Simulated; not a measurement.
# Au_C (+1) in a 128-atom cell of C (Fd-3m), part 2 of 2

How does the lattice of C (Fd-3m) respond to Au_C at charge +1, and which states lie at the filling edge? The model is a cell of 128 host atoms with 1 C taken out and 1 Au put in.

Plane-wave PAW DFT, PBEsol; relaxation and single points of a defect supercell at fixed charge in a uniform background.

So far: The structure; Relaxation, PBEsol.

### Step 3. Single point on the relaxed structure

Level of this step: plane-wave PAW DFT, PBEsol; single point of a charged defect supercell on the structure relaxed with PBEsol; PAW set soft_1.

Defect states can disperse in a cell of this size, so the energy is taken again at a 2×2×2 shifted mesh, on the relaxed structure. This run also reports how far each state near the gap is spread, and the spin density at the nuclei.

The sampling is now a 2×2×2 shifted mesh.

qp1_M2.point/input.yaml reads:

```yaml
crystal:
  checkpoint: "../qp1_M2.relax.run"
  host: checkpoint
total_charge: 1
basis:
  ecutwfc: 420
  xc_grid: 2
hamiltonian:
  xc: pbesol
  pseudopotentials: { kind: paw, paw: { folder: soft_1 }, xc_functional: pbe }
kpoints:
  mp_grid: { grid: [2, 2, 2], shift: [0.5, 0.5, 0.5] }
magnetization:
  spin_polarized: true
  initial_magnetization: 2
  spin_locking: { lock_magnetization: hard }
scf:
  occupations: { method: fermi_dirac, width: 0.01 }
  max_iter: 80
output:
  forces: true
  eigenvalues: true
  charged_corrections:
    epsilon: 5.87
    static_epsilon: 5.87
    defect_position: [0.5, 0.5, 0.5]
  eigenstates: { localisation: true }
  populations: true
  efg: {}
  band_densities: [{ bands: [v1, v1] }, { bands: [c1, c1] }]
  write_density: true
  write_potential: true
  volumetric_format: npy
checkpoint:
  read: "../qp1_M2.relax.run"
  write: "../qp1_M2.point.run"
  compress: false
  write_wavefunctions: false
  write_every: 100000
```

Launch:

```console
$ dft run input.yaml --threads 4 --pin off --max-ram 7536MiB --backend cpu --events-out ev --progress --plain --runs-dir out
```

Numbers of over 12 decimals in the logs are rounded to 6 here.

Output:

```text
[...]
crystal.checkpoint: the structure is that of <dir>, a `relax` run, at its step 14: its result, under pbesol at a charge of 1 e; 128 atoms read, 0 with a starting moment; crystal.structure_sha256 for this input is
Au: output.efg is read without spin–orbit coupling, which moves field gradients at and beside such atoms by some per cent and up to a factor of two; PAW files take it under magnetization.noncollinear and magnetization.spin_orbit
[...]
Crystal: 128 atoms, lattice volume = 718.100 Å³
Basis set: ecut = 420 eV, 14163 PW (Γ), exchange–correlation on 144×144×144 points (8 copies of the dense FFT grid, shifted against one another)
Bands: 392, of which v1, the nominal top of the filled ones, is band 263 counted from 1 (262 counted from 0)
Symmetry: 1 space group operations
[...]
k-points: 4 of 8 (time reversal used)
[...]
Starting moments: Σ|m| = 2 μB on 128 of 128 sites; this step starts from the density that it was given
[...]
SCF iter   8: F=-44336.108272 eV  HF=-44336.108272 eV  |F-HF|=3.59e-9  |Δ(HF+E_count)|=   1.47e-8  Δρ=6.10e-7 (↑6.10e-7 ↓4.52e-7)  dr2=5.35e-9  dr2_m=8.54e-10  M=2.000 μB ∫|m|=2.100 μB  ethr=1.90e-11  ⟨swp⟩=14.6  Hψ=21082  notcnv=0
SCF 1 converged in 8 iterations: F = -44336.108272 eV  dr2 = 5.35e-9
[...]
SCF converged after 8 iterations
Stability checked in part: among states of this total moment the steps that led to this state did not find it unstable. No probe was made; neither looks for a lower state of another moment (fixed_total_moment; see scf.lower_state_search)
Magnetization: 2.0000 μB (264.0000 up, 262.0000 down)
Absolute magnetization: 2.1031 μB (∫|ρ↑−ρ↓|, with the PAW one-centre terms)
[...]
Per-site moments (μB) at R_I (Å): [(-9.299669221528317e-5, 0.634034), (0.000527995, 0.633723), (2.253556064645993e-5, 0.633501), [... 125 left out ...]
Free energy (F): -44336.108272 eV
[...]
Internal energy: -44336.108129 eV  (E = F + TS)
E sigma→0 (E₀):  -44336.108201 eV
Entropy (-TS):   -0.000143 eV (-0.001 meV/atom)
Fermi energy:    15.463828 (↑ 15.489782, ↓ 14.521072) eV
[...]
--- Forces (eV/Å), atoms counted from 1 ---
  atom   1  C      0.03044482     0.03214298     0.03818381
  atom   2  C     -0.02618372    -0.04198603    -0.03663262
  [... 50 atoms left out ...]
  atom  53  C      0.06039324     0.00391223    -0.00575871
  atom  54  C      0.12337759    -0.01778025     0.00616522
  atom  55  C      0.17832044    -0.16730306    -0.06612977
  [... 5 atoms left out ...]
  atom  61  C      0.19466549    -0.07439415    -0.18258442
  [... 16 atoms left out ...]
  atom  78  C     -0.28396753    -0.20318221     0.44985792
  [... 5 atoms left out ...]
  atom  84  C     -0.25006371     0.46117828    -0.23510798
  atom  85  Au     0.29744558     0.03839688     0.03755290
  atom  86  C     -0.10971618    -0.06220019    -0.05980053
  [... 22 atoms left out ...]
  atom 109  C     -0.02133742     0.09373704    -0.24293295
  [... 5 atoms left out ...]
  atom 115  C     -0.01846477    -0.23604815     0.08352764
  [... 13 atoms left out ...]
  max |Σ_I F_I| component: 1.94e-5 eV/Å
--- PAW observables at the nuclei: V_zz in 10²¹ V/m², potentials from the cell's mean, atoms counted from 1 ---
  [... 104 lines on atoms farther from the defect left out ...]
  atom  53  C  V_zz =    -0.370141   η = 0.8512   by run symmetry: allowed
            electrostatic potential = -419.602566 V   contact ρ = 860.096334 e/Å³   contact ρ_s (e/Å³): all electrons +0.005555, valence +0.010503
  atom  54  C  V_zz =    +1.600262   η = 0.1953   by run symmetry: allowed
[...]
atom  55  C  V_zz =    +0.305231   η = 0.1297   by run symmetry: allowed
[...]
atom  61  C  V_zz =    +0.305910   η = 0.1074   by run symmetry: allowed
[...]
atom  78  C  V_zz =    +0.762215   η = 0.4716   by run symmetry: allowed
[...]
atom  84  C  V_zz =    +0.748607   η = 0.4722   by run symmetry: allowed
[...]
atom  85  Au V_zz =   +39.785654   η = 0.9079   by run symmetry: allowed
[...]
atom  86  C  V_zz =    -0.889794   η = 0.1306   by run symmetry: allowed
[...]
atom 109  C  V_zz =    +0.381036   η = 0.3687   by run symmetry: allowed
[...]
atom 115  C  V_zz =    +0.383686   η = 0.3809   by run symmetry: allowed
[...]
--- Charged-cell corrections in eV (Makov–Payne, q = +1.000 e, ε = 5.870) ---
[...]
E_corr1          = +0.395605  (monopole, q²α_M/2εL)
[...]
--- Band table (eV; the first three rows and the last of 8) ---
[...]
[... further k-points left out ...]
--- Löwdin populations: 128 sites ---
  site symbol       q [e]    m [muB]
     0      C      3.9823    -0.0002
     1      C      3.9818     0.0009
  [... 50 atoms left out ...]
    52      C      3.9914    -0.0001
    53      C      4.0973     0.1576
    54      C      3.9991    -0.0013
  [... 5 atoms left out ...]
    60      C      3.9994    -0.0013
  [... 16 atoms left out ...]
    77      C      4.1317     0.2846
  [... 5 atoms left out ...]
    83      C      4.1320     0.2886
    84     Au     17.6981     0.2633
    85      C      4.2005     0.4557
  [... 22 atoms left out ...]
   108      C      4.0065    -0.0065
  [... 5 atoms left out ...]
   114      C      4.0065    -0.0066
  [... 13 atoms left out ...]
  spilling = 0.003456 (of n_electrons = 526.000000)
--- Band densities, each state counted as filled ---
  window                                       electrons  max residual (eV)  cut levels
  bands: [v1, v1]                    1.000000 + 1.000000             2.8e-4           0
  bands: [c1, c1]                    1.000000 + 1.000000             2.8e-4           0
```

The job ended after 2.2 min (4 threads of Intel Xeon Platinum 8488C (Sapphire Rapids), shared host; peak memory 5.7 GiB; 8 min of CPU time).

In the SCF lines HF is the Harris–Foulkes energy and dr2 the Hartree energy of the density residual, in eV; the loop may stop once dr2 is under the threshold and the program's other checks hold. Hψ counts applications of the Hamiltonian.

Under PBEsol at a 2×2×2 shifted mesh the largest force component on this structure is 0.46 eV/Å, so it isn't at rest in these settings.

States next to the filling edge at the first k-point, on the run's own zero (eigenstates.tsv). The participation number counts the atoms that a state is spread over, of 128; bands count from 0.

```tsv
spin	band	energy (eV)	occupation	participation	largest share on	share
down	256	12.370	1.00	102.9	C6	0.02
down	257	12.670	1.00	116.1	C34	0.01
down	258	12.671	1.00	115.8	C10	0.01
down	259	13.130	1.00	115.5	C1	0.01
down	260	13.601	1.00	114.6	C1	0.01
down	261	13.604	1.00	115.0	C1	0.01
down	262	15.895	0.00	8.5	C86	0.26
down	263	15.966	0.00	9.2	Au85	0.19
down	264	16.073	0.00	10.7	Au85	0.19
down	265	18.463	0.00	114.0	C53	0.02
down	266	18.482	0.00	113.0	C76	0.02
up	257	12.655	1.00	115.4	C4	0.01
up	258	12.655	1.00	115.4	C10	0.01
up	259	13.110	1.00	113.2	C1	0.01
up	260	13.578	1.00	112.9	C1	0.01
up	261	13.586	1.00	113.8	C1	0.01
up	262	15.337	1.00	8.3	C86	0.27
up	263	15.545	0.00	9.5	Au85	0.19
up	264	15.766	0.00	9.6	C54	0.22
up	265	18.448	0.00	114.0	C53	0.02
up	266	18.466	0.00	107.0	C115	0.02
up	267	18.471	0.00	115.4	C22	0.01
```

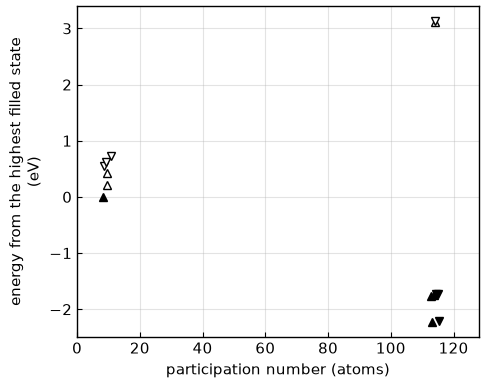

States next to the filling edge at the first k-point: energy against spread. Filled marks are occupied, open marks empty; triangles up and down are the spins.

Under PBEsol at the first k-point of a 2×2×2 shifted mesh, the highest filled state is spin up, spread over 8 of 128 atoms, and the lowest empty one, 0.21 eV above it, is spin up, spread over 10 of 128 atoms.

Löwdin populations of the atoms near the centre, and their excess over far atoms of the same element, which can also hold differences between inequivalent host sites (the log counts sites from 0):

```tsv
atom	distance from the centre (Å)	electrons	excess
Au85	0.05	17.698	-
C54	1.84	4.097	0.115
C78	1.90	4.132	0.149
C84	1.91	4.132	0.150
C86	1.92	4.200	0.218
C55	2.54	3.999	0.017
C61	2.55	3.999	0.017
C109	2.56	4.006	0.024
```

The largest moments in the atoms' spheres: Au85 0.21, C86 0.19, C84 0.12, C78 0.12, C54 0.07, C88 0.02 μB.

Contact couplings A = (2/3) μ0 ge μB gN μN ρs / (2S h), for each element's most abundant magnetic isotope:

```tsv
atom	isotope	distance from the centre (Å)	contact spin density (e/Å³)	A (MHz)
Au85	197Au	0.05	-6.20	-35.7
C88	13C	3.92	0.197	16.4
C94	13C	3.92	0.196	16.3
C118	13C	3.92	0.191	15.9
C90	13C	3.93	0.164	13.7
C72	13C	3.92	0.162	13.5
C82	13C	3.92	0.155	12.9
C86	13C	1.92	0.154	12.8
C70	13C	3.92	0.153	12.7
C114	13C	3.92	0.136	11.4
```

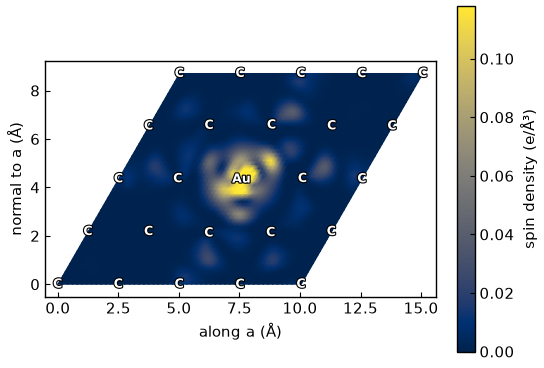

Spin density in the ac plane at fractional y = 0.500, through the centre, with atoms of C and Au within 0.45 Å of it.

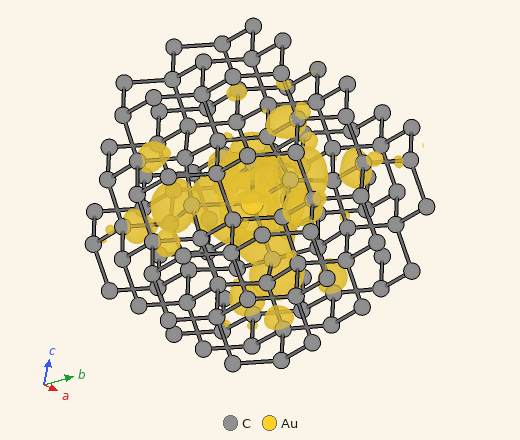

Surface of spin density = 0.015 e/Å³, which holds about 70 % of the integral of its size. Atoms within 5.5 Å of the centre are drawn.

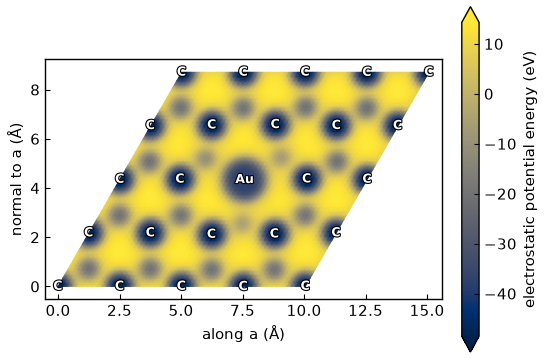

Electrostatic potential energy in the ac plane at fractional y = 0.500, through the centre, with atoms of C and Au within 0.45 Å of it. With pseudopotentials it is smooth inside the atoms' cores, unlike the true potential.

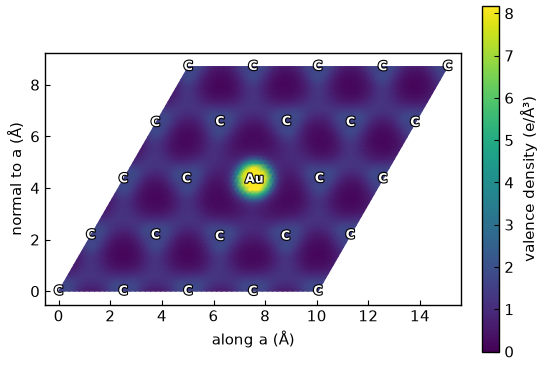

Valence density in the ac plane at fractional y = 0.500, through the centre, with atoms of C and Au within 0.45 Å of it. It is the smooth field of the valence electrons, not physical close to the nuclei.

From the caveats of place-levels on the PBEsol run of this state at a 2×2×2 shifted mesh, each cut to its opening words:

- charge +1 (2 μB): how wide its charge is, is not read beside other atoms or cores, and a band state would take no correction

### Step 4. Outcome

```yaml
charge: +1
total_moment: 2.00 μB, locked in the input
energy_gained_in_the_first_finished_relaxation_of_this_state_as_set_up: 21.91 eV, from the randomly displaced start
largest_displacement_from_the_ideal_sites: 0.38 Å
neighbours_of_au85: C 1.89, C 1.89, C 1.89, C 1.90, C 2.52, C 2.52, C 2.54, C 2.57, C 2.57, C 2.58, C 2.58, C 2.58 Å
correction_by_place_levels_image_charge_and_alignment_pbesol: 0.79 eV
move_of_au85_off_its_site: 0.05 Å
highest_filled_state_at_the_first_k_point: spin up, spread over 8 of 128 atoms
lowest_empty_state_at_the_first_k_point: 0.21 eV above it, spin up, spread over 10 of 128 atoms
```

What this shows: At charge +1 the cell relaxes by 21.91 eV from its start (a figure that depends in part on that start) in its first finished relaxation; after the last one (PBEsol) atoms stand up to 0.38 Å from the ideal sites; at the first k-point the highest filled state is spread over 8 of 128 atoms and the lowest empty one lies 0.21 eV above it. place-levels (PBEsol) holds charge +1 at 2 μB (lowest) and 0 μB (0.02 eV over the lowest), and puts (+1/0) at 1.46 eV above the valence top, with a gap of 4.02 eV. The energy fell by 21.910 eV from the randomly displaced start; against the sites as typed, C86 ends farthest off, by 0.38 Å, once the mean shift is taken out. Against a neutral run at the same places, place-levels reads the difference in charge as narrow (1.38 Å where it is widest against the cell, wide from 1.42 Å); the carrier so read can be that of either run. Keep in mind: PBEsol makes the gap too small and tends to spread out bound carriers; spin–orbit coupling, which can matter with heavy atoms, is left out; force components of up to 0.46 eV/Å remain in a run at the final settings.

[Logs are printed without paths, hosts, clocks, repeated set-up lines and the standing remarks that a program may print on its own settings, such as how far it seeks lower states.]

[Hosts, paths, dates, database ids (printed as entryN), source tags and the programs' standing remarks are cut or masked in the printed files.]

[A defect's name tells the site on which it was built; relaxed atoms can leave that site.]

[For some hosts the program warned that the k-mesh of the response run may be too coarse for force constants and the static dielectric constant; such warnings are not shown here.]
